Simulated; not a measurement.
Run report: RhTe, single-point calculation

The run: single-point calculation of RhTe (P6₃/mmc, 4 atoms in the cell). Method and program: DFT PBEsol, scalar-relativistic, plane waves, PAW, no spin polarisation.

The structure derives from an entry of the Crystallography Open Database.

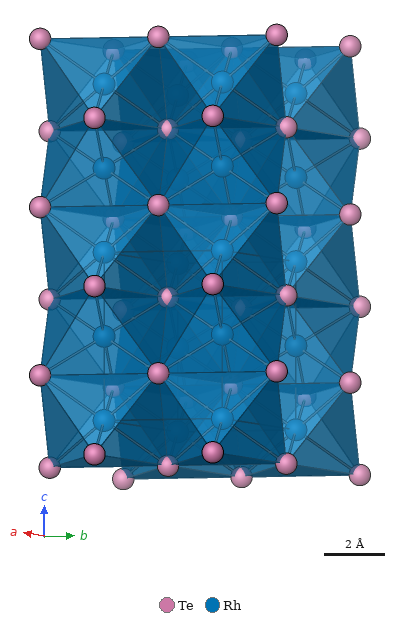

Fig. 1: The structure as given in the input (polyhedral view of the cell of the calculation, repeated 1 × 1 × 2, seen at an oblique angle; polyhedra are completed across the faces of the cell).

### Input file
```yaml
crystal:
  lattice:
    - [3.9899995575, 0.0, 0.0]
    - [-1.9949997788, 3.455440978, 0.0]
    - [0.0, 0.0, 5.6600002083]
  atoms:
    - { symbol: Te, position: [0.3333333333, 0.6666666667, 0.25] }
    - { symbol: Te, position: [0.6666666667, 0.3333333333, 0.75] }
    - { symbol: Rh, position: [0.0, 0.0, 0.0] }
    - { symbol: Rh, position: [0.0, 0.0, 0.5] }
basis:
  ecutwfc: 420
  ecutrho_ratio: 4
kpoints:
  mp_grid: { grid: [10, 10, 6] }
hamiltonian:
  xc: pbesol
scf:
  occupations: { method: gaussian, width: 0.05 }
output:
  forces: true
  stress: true
  eigenvalues: true
```

Hardware: 8 threads of Arm Neoverse V1, 24 GiB of memory available, shared host.

Launch command:
```bash
dft run input.yaml --threads 8 --pin off --max-ram 15360MiB --backend cpu --events-out ev --progress --plain --runs-dir out
```

### The program's output
```
Engine: dft, aarch64-unknown-linux-gnu
Pseudopotentials: kind: paw
Pseudopotential: Te, paw, valence charge 16, recommended cutoff 420 eV (normal), Te.paw
Pseudopotential: Rh, paw, valence charge 17, recommended cutoff 420 eV (normal), Rh.paw
Functional definition: PBEsol
  exchange = pbesol_x
  correlation = pbesol_c
Crystal: 4 atoms, lattice volume = 78.036 Å³
Basis set: ecut = 420 eV, 1543 PW (Γ), exchange–correlation on 54×54×80 points (8 copies of the dense FFT grid, shifted against one another)
Bands: 40, of which v1, the nominal top of the filled ones, is band 33 counted from 1 (32 counted from 0)
Symmetry: 24 space group operations
Space group: P63/mmc (ITA 194), of the structure as read, at distance tolerance 4.3e-5 Å
k-points: 56 of 600
Non-local potential: Te, projectors of the file, l = 0: 2, l = 1: 2, l = 2: 2, l = 3: 2
Non-local potential: Rh, projectors of the file, l = 0: 3, l = 1: 2, l = 2: 2, l = 3: 1
PAW form: soft (Blöchl's): semilocal exchange-correlation on the pseudo side does not see the compensation charge
PAW frozen core: Te, regenerated for the run's functional, and the local potential with it (the file was generated under x = pbe(κ = 0.804, μ = 0.2195149727645171), c = pbe(β = 0.06672455060314922))
PAW frozen core: Rh, regenerated for the run's functional, and the local potential with it (the file was generated under x = pbe(κ = 0.804, μ = 0.2195149727645171), c = pbe(β = 0.06672455060314922))
PAW one-centre angular grid: Te, 590 points (default); XC on 64 Gauss nodes
PAW one-centre angular grid: Rh, 590 points (default); XC on 64 Gauss nodes
Initial density: superposition of atomic densities (neutral atoms: chi_scale 0, normalization atom), corrected by the library's trained network
Initial wavefunctions: pseudopotential atomic-orbital guess
Functional: x = pbesol(κ = 0.804, μ = 0.12345679012345678), c = pbesol(β = 0.046)
SCF iter   1: F=—  HF=-26481.826058 eV  |F-HF|=—  |Δ(HF+E_count)|=         —  Δρ=8.89e-3  dr2=6.07e-2  ethr=1.77e-3  ⟨swp⟩=6.5  Hψ=8887  notcnv=0  defer=5
preconditioner: auto → LDOS  [metal: Δε(μ)=0.015 eV  Ē_g=8.332 eV  σ=0.050 eV  W_gap=0.17  n_scr=22 (ndim 8)  ℏωp=23.0 eV  f_vac=0.010  D(μ)=2.28/eV (n_scr^D=22)  β→1.0]
SCF iter   2: F=—  HF=-26481.820028 eV  |F-HF|=—  |Δ(HF+E_count)|=   6.03e-3  Δρ=5.55e-3  dr2=1.98e-2  ethr=9.20e-5  ⟨swp⟩=2.0  Hψ=4684  notcnv=0  defer=132
preconditioner: auto → Kerker (q_TF=auto, 2.653 Å⁻¹)  [metal: Δε(μ)=0.036 eV  Ē_g=8.356 eV  σ=0.050 eV  W_gap=0.39  n_scr=22 (ndim 8)  ℏωp=23.0 eV  f_vac=0.009  D(μ)=2.24/eV (n_scr^D=22)  β→0.5]
SCF iter   3: F=—  HF=-26481.814361 eV  |F-HF|=—  |Δ(HF+E_count)|=   5.67e-3  Δρ=9.25e-4  dr2=4.12e-4  ethr=3.00e-5  ⟨swp⟩=2.6  Hψ=4038  notcnv=0  defer=132
SCF iter   4: F=—  HF=-26481.814285 eV  |F-HF|=—  |Δ(HF+E_count)|=   7.59e-5  Δρ=1.38e-4  dr2=1.34e-5  ethr=6.25e-7  ⟨swp⟩=2.0  Hψ=3791  notcnv=0  defer=132
SCF iter   5: F=—  HF=-26481.814290 eV  |F-HF|=—  |Δ(HF+E_count)|=   5.42e-6  Δρ=4.26e-5  dr2=9.09e-7  ethr=2.03e-8  ⟨swp⟩=3.0  Hψ=4001  notcnv=0  defer=132
SCF iter   6: F=-26481.814290 eV  HF=-26481.814290 eV  |F-HF|=5.02e-10  |Δ(HF+E_count)|=   1.37e-7  Δρ=8.07e-6  dr2=3.73e-8  ethr=1.52e-10  ⟨swp⟩=9.3  Hψ=9733  notcnv=0
SCF 1 converged in 6 iterations: F = -26481.814290 eV  dr2 = 3.73e-8
  greatest PAW one-centre occupation: 1.000 electrons in one spin orbital (limit 2), on the Rh atom at site 3 (counted from 0), in its partial waves of l = 0
```

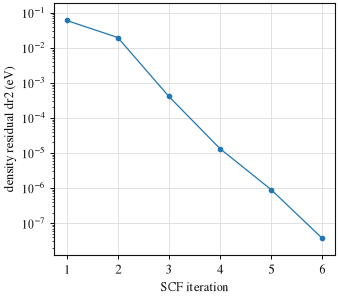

Fig. 2: Convergence of the self-consistent field: density residual dr2 against the SCF iteration. The residual falls at every step.

```
SCF converged after 6 iterations
Free energy (F): -26481.814290 eV
Harris-Foulkes:  -26481.814290 eV  (|F-HF|=5.02e-10)
Internal energy: -26481.811484 eV  (E = F + TS)
E sigma→0 (E₀):  -26481.812887 eV
Entropy (-TS):   -0.002806 eV (-0.702 meV/atom)
Fermi energy:    16.530615 eV
--- Per-component energies (eV) ---
  E_band       = -664.701726
  E_kinetic    = 1519.981585
  E_local      = -5808.006991  (includes V_loc(G=0)·N_el)
  E_nonlocal   = 104.269607
  E_hartree    = 2800.052307
  E_xc         = -690.632946
  E_vxc        = -768.015737  (∫ρ·V_xc dr)
  E_paw        = -16223.122223  (= ΣΔE_a)
  E_vpaw       = -1313.046419  (= ΣTr[D̂ρ^β])
  E_aug_tail   = 0.001358  (compensation charges beyond the density's cutoff)
  E_ewald      = -8185.656211
  E_core_change = 1.302030  (= ΣΔE_core)
  E_smearing   = -0.002806  (= −TS)
  E_closure    = 0.000000  (closes the sum)
  Σ components = -26481.814290   (vs F -26481.814290, Δ=0.00e0)
--- Forces (eV/Å), atoms counted from 1 ---
  atom   1  Te     0.00000000     0.00000000    -0.00000000
  atom   2  Te    -0.00000000    -0.00000000     0.00000000
  atom   3  Rh     0.00000000    -0.00000000     0.00000000
  atom   4  Rh     0.00000000     0.00000000    -0.00000000
  max |Σ_I F_I| component: 1.16e-18 eV/Å
--- Stress (GPa, compression-positive) ---
        0.542426       0.000000       0.000000
        0.000000       0.542426       0.000000
        0.000000       0.000000      -1.765872
  P = ⅓ Tr σ = -0.2270 GPa (-2.270 kbar)
--- Band table (eV; the first three rows and the last of 56) ---
  k-point 0: bands = ["-61.7041", "-61.6836", "-29.8605", "-29.6569", "-29.6569", "-29.6312", "-29.6312", "-29.6135", "-21.1853", "-21.1853", "-21.1756", "-21.1756", "-21.1755", "-21.1742", "-21.1698", "-21.1698", "-21.1677", "-21.1677", "2.4395", "5.0552", "9.4473", "11.0359", "11.0359", "12.3191", "13.3320", "13.3320", "13.8887", "13.8887", "15.2255", "15.2255", "15.5717", "15.5717", "16.9808", "17.4543", "19.0395", "19.6466", "19.6466", "21.1351", "22.0404", "22.0404"]
  k-point 1: bands = ["-61.7027", "-61.6850", "-29.8442", "-29.6552", "-29.6552", "-29.6329", "-29.6329", "-29.6303", "-21.1842", "-21.1842", "-21.1754", "-21.1752", "-21.1752", "-21.1743", "-21.1701", "-21.1701", "-21.1688", "-21.1688", "2.5547", "4.7466", "9.9027", "11.1481", "11.1481", "12.4298", "13.4190", "13.4190", "13.4644", "13.4644", "14.8772", "14.8772", "16.2830", "16.2830", "16.3805", "16.8842", "19.4955", "19.4955", "19.5272", "21.7095", "22.1978", "22.1978"]
  k-point 2: bands = ["-61.6990", "-61.6887", "-29.7995", "-29.6760", "-29.6505", "-29.6505", "-29.6377", "-29.6377", "-21.1811", "-21.1811", "-21.1751", "-21.1745", "-21.1745", "-21.1745", "-21.1717", "-21.1717", "-21.1711", "-21.1711", "2.8923", "4.0929", "10.9578", "11.4794", "11.4794", "12.5786", "12.7082", "12.7082", "13.6680", "13.6680", "14.4709", "14.4709", "15.3788", "15.9115", "17.3034", "17.3034", "19.0332", "19.0332", "20.4225", "22.3665", "22.6186", "22.6186"]
  k-point 55: bands = ["-61.6936", "-61.6936", "-29.7378", "-29.7378", "-29.6491", "-29.6491", "-29.6471", "-29.6471", "-21.1802", "-21.1802", "-21.1775", "-21.1775", "-21.1715", "-21.1715", "-21.1702", "-21.1702", "-21.1683", "-21.1683", "4.4419", "4.4419", "10.3124", "10.3124", "11.2696", "11.2696", "12.2285", "12.2285", "14.0814", "14.0814", "14.3319", "14.3319", "15.0679", "15.0679", "15.6092", "15.6092", "19.4091", "19.4091", "21.9739", "21.9740", "22.9806", "22.9806"]
```

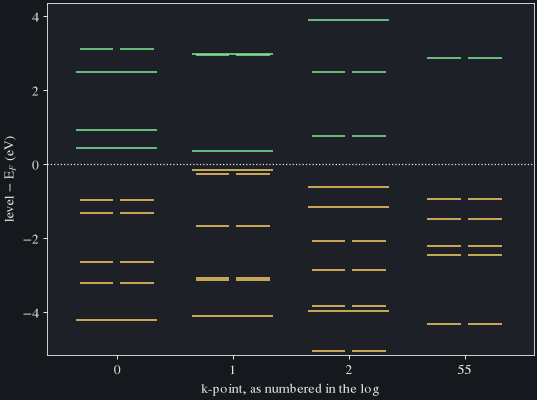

Fig. 3: Kohn–Sham levels near the Fermi level (dotted) at the few k-points that the log prints; levels within 0.02 eV of each other stand side by side. The system is metallic on the full mesh.

### Key numbers

| quantity | value |
| --- | --- |
| outcome | converged |
| space group (tolerance 0.01 Å) | P6₃/mmc (194) |
| electrons treated | 66 |
| free energy | −26481.8143 eV |
| Fermi energy | 16.531 eV |
| gap on the k-point mesh | none (metallic) |
| pressure | −0.23 GPa |
| largest force (length of the vector) | under 0.001 eV/Å |
| wall time | 1.4 s (CPU time 8.7 s) |
| peak memory | 0.53 GiB |
